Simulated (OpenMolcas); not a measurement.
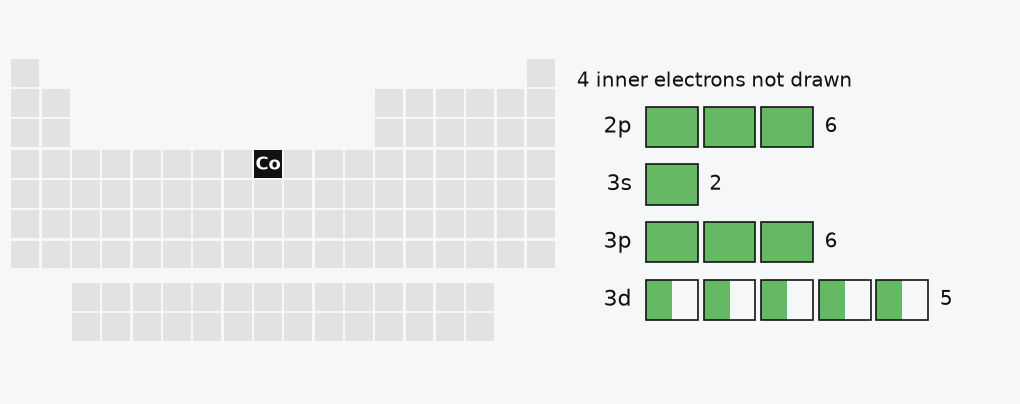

**Figure 1.** Left, the place of cobalt in the periodic table; right, the outer shells of the leading configuration of the lowest level: a box for each of the 2l + 1 orbitals, shaded by the share of the shell that is filled, with the electron count at the right.

## Run report: Co⁴⁺, multiconfigurational calculation

Co⁴⁺, among 6 point charges of −2 e at 1.74 Å, octahedron (Oh), whose field is part of the energies. Computed at this level: state-averaged SS-CASPT2, IPEA shift 0.25, imaginary shift 0.1 hartree, closed shells 3s 3p correlated, active space 5 electrons in the shell 3d, basis ANO-RCC-VTZP, DKH2 scalar Hamiltonian, spin-orbit coupling by RASSI with atomic mean-field integrals (OpenMolcas).

Input file:
```
&GATEWAY
Coord
1

Co 0.0 0.0 0.0
Basis=ANO-RCC-VTZP
Group=XYZ
NoMove
AngMom=0.0 0.0 0.0
AMFI
XField
3 Angstrom 0
1.740000 0.000000 0.000000 -2.000000
0.000000 1.740000 0.000000 -2.000000
0.000000 0.000000 1.740000 -2.000000
&SEWARD
&RASSCF
FileOrb=start.orb
Symmetry=1
Spin=6
nActEl=5 0 0
Inactive=3 6
Ras2=5 0
CIRoot=1 1 1
SDav=1
CIMx=300
Iter=120 100
PrWF=0.3
OrbListing=Nothing
MaxOrb=0
>>> COPY $Project.JobIph JOB001
&RASSCF
FileOrb=start.orb
Symmetry=1
Spin=4
nActEl=5 0 0
Inactive=3 6
Ras2=5 0
CIRoot=24 24 1
SDav=24
CIMx=300
Iter=120 100
PrWF=0.3
OrbListing=Nothing
MaxOrb=0
>>> COPY $Project.JobIph JOB002
&RASSCF
FileOrb=start.orb
Symmetry=1
Spin=2
nActEl=5 0 0
Inactive=3 6
Ras2=5 0
CIRoot=75 75 1
SDav=75
CIMx=300
Iter=120 100
PrWF=0.3
OrbListing=Nothing
MaxOrb=0
>>> COPY $Project.JobIph JOB003
&RASSI
NrOfJobIphs=3 1 24 75
1
1 2 3 4 5 6 7 8 9 10 11 12 13 14 15 16 17 18 19 20 21 22 23 24
1 2 3 4 5 6 7 8 9 10 11 12 13 14 15 16 17 18 19 20 21 22 23 24 25 26 27
28 29 30 31 32 33 34 35 36 37 38 39 40 41 42 43 44 45 46 47 48 49 50 51
52 53 54 55 56 57 58 59 60 61 62 63 64 65 66 67 68 69 70 71 72 73 74 75
IphNames
JOB001
JOB002
JOB003
EJob
SpinOrbit
DIPRint=1.0
SOCoupling=1000.0
Subsets=2
Property=9
'ANGMOM' 1 'ANGMOM' 2 'ANGMOM' 3 'MLTPL  1' 1 'MLTPL  1' 2 'MLTPL  1' 3
'AMFI' 1 'AMFI' 2 'AMFI' 3
SOProperty=3
'ANGMOM' 1 'ANGMOM' 2 'ANGMOM' 3
>>> COPY JOB001 $Project.JobIph
&CASPT2
Multistate=1 1
Frozen=2 3
IPEA=0.25
Imaginary=0.1
MaxIter=60
WThr=0.0 0.3 0.05
PrWF=0.5
NoMix
>>> COPY JOB002 $Project.JobIph
&CASPT2
Multistate=24 1 2 3 4 5 6 7 8 9 10 11 12 13 14 15 16 17 18 19 20 21 22
23 24
NoMult
Frozen=2 3
IPEA=0.25
Imaginary=0.1
MaxIter=60
WThr=0.0 0.3 0.05
PrWF=0.5
NoMix
>>> COPY JOB003 $Project.JobIph
&CASPT2
Multistate=75 1 2 3 4 5 6 7 8 9 10 11 12 13 14 15 16 17 18 19 20 21 22
23 24 25 26 27 28 29 30 31 32 33 34 35 36 37 38 39 40 41 42 43 44 45 46
47 48 49 50 51 52 53 54 55 56 57 58 59 60 61 62 63 64 65 66 67 68 69 70
71 72 73 74 75
NoMult
Frozen=2 3
IPEA=0.25
Imaginary=0.1
MaxIter=60
WThr=0.0 0.3 0.05
PrWF=0.5
NoMix
```

The file start.orb holds starting orbitals from an earlier step. A driver script formed the levels outside the program, from RASSI's spin-orbit matrix and the CASPT2 energies (for multi-state variants, the effective Hamiltonian), averaged over the components of each term or state. The log and the time are those of the CASPT2 step.

Hardware: 1 thread of Arm Neoverse V1, 24 GiB of memory available, shared host.

Launched with:
```bash
OMP_NUM_THREADS=1 MOLCAS_MEM=1689 MOLCAS_PROJECT=a pymolcas a.inp > a.log  # once for each step of the input, in one work folder
```

Log (extracts):
```
--- CASPT2 ---
Orbital specifications:
      -----------------------

      Symmetry species                           1   2
                                                ag  au
      Frozen orbitals                            2   3
      Inactive orbitals                          1   3
      Active orbitals                            5   0
      Secondary orbitals                        22  23
      Deleted orbitals                           0   0
      Number of basis functions                 30  29
Type of calculation                        SS-CASPT2
      Fock operator                              state-specific
      IPEA shift                                 0.25
      Real shift                                 0.00
      Imaginary shift                            0.10
      The input orbitals will be transformed to quasi-canonical
Reference energy:       -1402.6422181625
      E2 (Non-variational):      -0.3348570352
      Shift correction:          -0.0000473827
      E2 (Variational):          -0.3349044179
      Total energy:           -1402.9771225804
      Residual norm:              0.0000000683
      Reference weight:           0.96588
      Contributions to the CASPT2 correlation energy
      Active & Virtual Only:         -0.0596511759
      One Inactive Excited:          -0.1770541750
      Two Inactive Excited:          -0.0981516843
::    CASPT2 Root  1     Total energy:  -1402.97712258
--- CASPT2 ---
Orbital specifications:
      -----------------------

      Symmetry species                           1   2
                                                ag  au
      Frozen orbitals                            2   3
      Inactive orbitals                          1   3
      Active orbitals                            5   0
      Secondary orbitals                        22  23
      Deleted orbitals                           0   0
      Number of basis functions                 30  29
Type of calculation                        SS-CASPT2
      Fock operator                              state-specific
      IPEA shift                                 0.25
      Real shift                                 0.00
      Imaginary shift                            0.10
      The input orbitals will be transformed to quasi-canonical
Reference energy:       -1402.4566943954
      E2 (Non-variational):      -0.3496360015
      Shift correction:          -0.0000552150
      E2 (Variational):          -0.3496912165
      Total energy:           -1402.8063856119
      Residual norm:              0.0000002998
      Reference weight:           0.96360
      Contributions to the CASPT2 correlation energy
      Active & Virtual Only:         -0.0681969282
      One Inactive Excited:          -0.1813869122
      Two Inactive Excited:          -0.1000521612
Reference energy:       -1402.4566943954
      E2 (Non-variational):      -0.3496970356
      Shift correction:          -0.0000552815
      E2 (Variational):          -0.3497523172
      Total energy:           -1402.8064467126
      Residual norm:              0.0000003043
      Reference weight:           0.96359
      Contributions to the CASPT2 correlation energy
      Active & Virtual Only:         -0.0682266868
      One Inactive Excited:          -0.1814089665
      Two Inactive Excited:          -0.1000613824
::    CASPT2 Root  1     Total energy:  -1402.80638561
::    CASPT2 Root  2     Total energy:  -1402.80644671
::    CASPT2 Root  3     Total energy:  -1402.80644655
::    CASPT2 Root  4     Total energy:  -1402.80221493
::    CASPT2 Root  5     Total energy:  -1402.80216756
::    CASPT2 Root  6     Total energy:  -1402.80216444
::    CASPT2 Root  7     Total energy:  -1402.79977419
::    CASPT2 Root  8     Total energy:  -1402.79979758
::    CASPT2 Root  9     Total energy:  -1402.79830662
::    CASPT2 Root 10     Total energy:  -1402.76491737
::    CASPT2 Root 11     Total energy:  -1402.76496118
::    CASPT2 Root 12     Total energy:  -1402.76468601
::    CASPT2 Root 13     Total energy:  -1402.76778201
::    CASPT2 Root 14     Total energy:  -1402.76793337
::    CASPT2 Root 15     Total energy:  -1402.76793258
::    CASPT2 Root 16     Total energy:  -1402.76364285
::    CASPT2 Root 17     Total energy:  -1402.76368734
::    CASPT2 Root 18     Total energy:  -1402.68756941
::    CASPT2 Root 19     Total energy:  -1402.68757661
::    CASPT2 Root 20     Total energy:  -1402.68773310
::    CASPT2 Root 21     Total energy:  -1402.68285260
::    CASPT2 Root 22     Total energy:  -1402.67990075
::    CASPT2 Root 23     Total energy:  -1402.67989346
::    CASPT2 Root 24     Total energy:  -1402.67998349
--- CASPT2 ---
Orbital specifications:
      -----------------------

      Symmetry species                           1   2
                                                ag  au
      Frozen orbitals                            2   3
      Inactive orbitals                          1   3
      Active orbitals                            5   0
      Secondary orbitals                        22  23
      Deleted orbitals                           0   0
      Number of basis functions                 30  29
Type of calculation                        SS-CASPT2
      Fock operator                              state-specific
      IPEA shift                                 0.25
      Real shift                                 0.00
      Imaginary shift                            0.10
      The input orbitals will be transformed to quasi-canonical
Reference energy:       -1402.3771191354
      E2 (Non-variational):      -0.3515180893
      Shift correction:          -0.0000576276
      E2 (Variational):          -0.3515757169
      Total energy:           -1402.7286948523
      Residual norm:              0.0000008112
      Reference weight:           0.96346
      Contributions to the CASPT2 correlation energy
      Active & Virtual Only:         -0.0679624075
      One Inactive Excited:          -0.1901149841
      Two Inactive Excited:          -0.0934406977
Reference energy:       -1402.3771191354
      E2 (Non-variational):      -0.3515124361
      Shift correction:          -0.0000577101
      E2 (Variational):          -0.3515701462
      Total energy:           -1402.7286892816
      Residual norm:              0.0000008107
      Reference weight:           0.96346
      Contributions to the CASPT2 correlation energy
      Active & Virtual Only:         -0.0679568203
      One Inactive Excited:          -0.1901157163
      Two Inactive Excited:          -0.0934398996
::    CASPT2 Root  1     Total energy:  -1402.72869485
::    CASPT2 Root  2     Total energy:  -1402.72868928
::    CASPT2 Root  3     Total energy:  -1402.72871461
::    CASPT2 Root  4     Total energy:  -1402.72589389
::    CASPT2 Root  5     Total energy:  -1402.72296005
::    CASPT2 Root  6     Total energy:  -1402.72299770
::    CASPT2 Root  7     Total energy:  -1402.72297324
::    CASPT2 Root  8     Total energy:  -1402.72362231
::    CASPT2 Root  9     Total energy:  -1402.72359329
::    CASPT2 Root 10     Total energy:  -1402.72359436
::    CASPT2 Root 11     Total energy:  -1402.72035842
::    CASPT2 Root 12     Total energy:  -1402.72027177
::    CASPT2 Root 13     Total energy:  -1402.71732602
::    CASPT2 Root 14     Total energy:  -1402.70946156
::    CASPT2 Root 15     Total energy:  -1402.70950715
::    CASPT2 Root 16     Total energy:  -1402.70940243
::    CASPT2 Root 17     Total energy:  -1402.70225670
::    CASPT2 Root 18     Total energy:  -1402.70220267
::    CASPT2 Root 19     Total energy:  -1402.69297544
::    CASPT2 Root 20     Total energy:  -1402.69295581
::    CASPT2 Root 21     Total energy:  -1402.69282583
::    CASPT2 Root 22     Total energy:  -1402.68261956
::    CASPT2 Root 23     Total energy:  -1402.68278579
::    CASPT2 Root 24     Total energy:  -1402.68315609
::    CASPT2 Root 25     Total energy:  -1402.68312213
::    CASPT2 Root 26     Total energy:  -1402.66846177
::    CASPT2 Root 27     Total energy:  -1402.66847133
::    CASPT2 Root 28     Total energy:  -1402.66850148
::    CASPT2 Root 29     Total energy:  -1402.66590542
::    CASPT2 Root 30     Total energy:  -1402.66615993
```

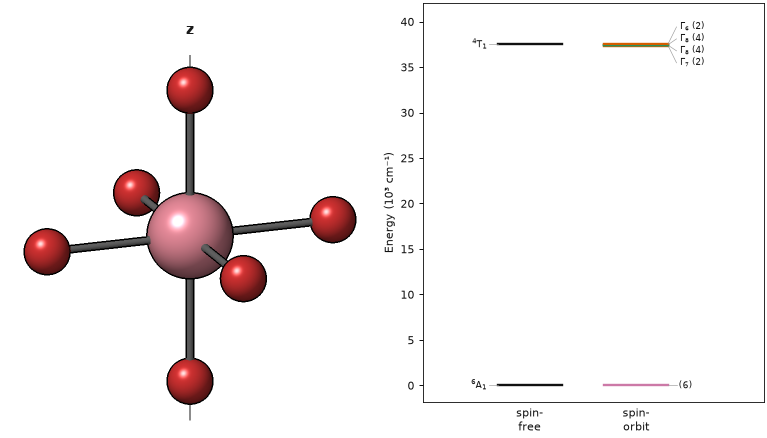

**Figure 2.** Co⁴⁺ (3d⁵) among 6 point charges of −2 e at 1.74 Å, arranged as: octahedron (Oh), with its levels. Labels give the representation in O, Td, D4 or D3 as the site allows (double group for half-integer spin) where it could be assigned and, in brackets, the degeneracy; spin-free states, where drawn, share the zero of the spin-orbit levels. The ground level is 6-fold degenerate, 100 % from states of spin multiplicity 6. The next level lies at 37,400 cm⁻¹ (Γ₇). The lowest spin-free state is ⁶A₁, from the free-ion S term.

Key numbers:

- outcome: converged
- energy of the lowest spin-free term: −1402.97712 hartree
- energy of the lowest spin-orbit level: −1402.97738 hartree
- CASPT2 correlation energy: −0.3349 hartree
- largest spread among components of a term: 92.0 cm⁻¹
- lowest reference weight: 0.955
- wall time: 13 s

Notes:

The components of ²E, which symmetry makes degenerate, are split by 92 cm⁻¹ in CASPT2, and those of 4 more by over 50 cm⁻¹. This is an artefact; the levels of such states rest on averages and are uncertain by about as much. To bear in mind: point charges lack covalency, field too small at true ligand charges; small active space favours high spin, ground spin may be wrong.
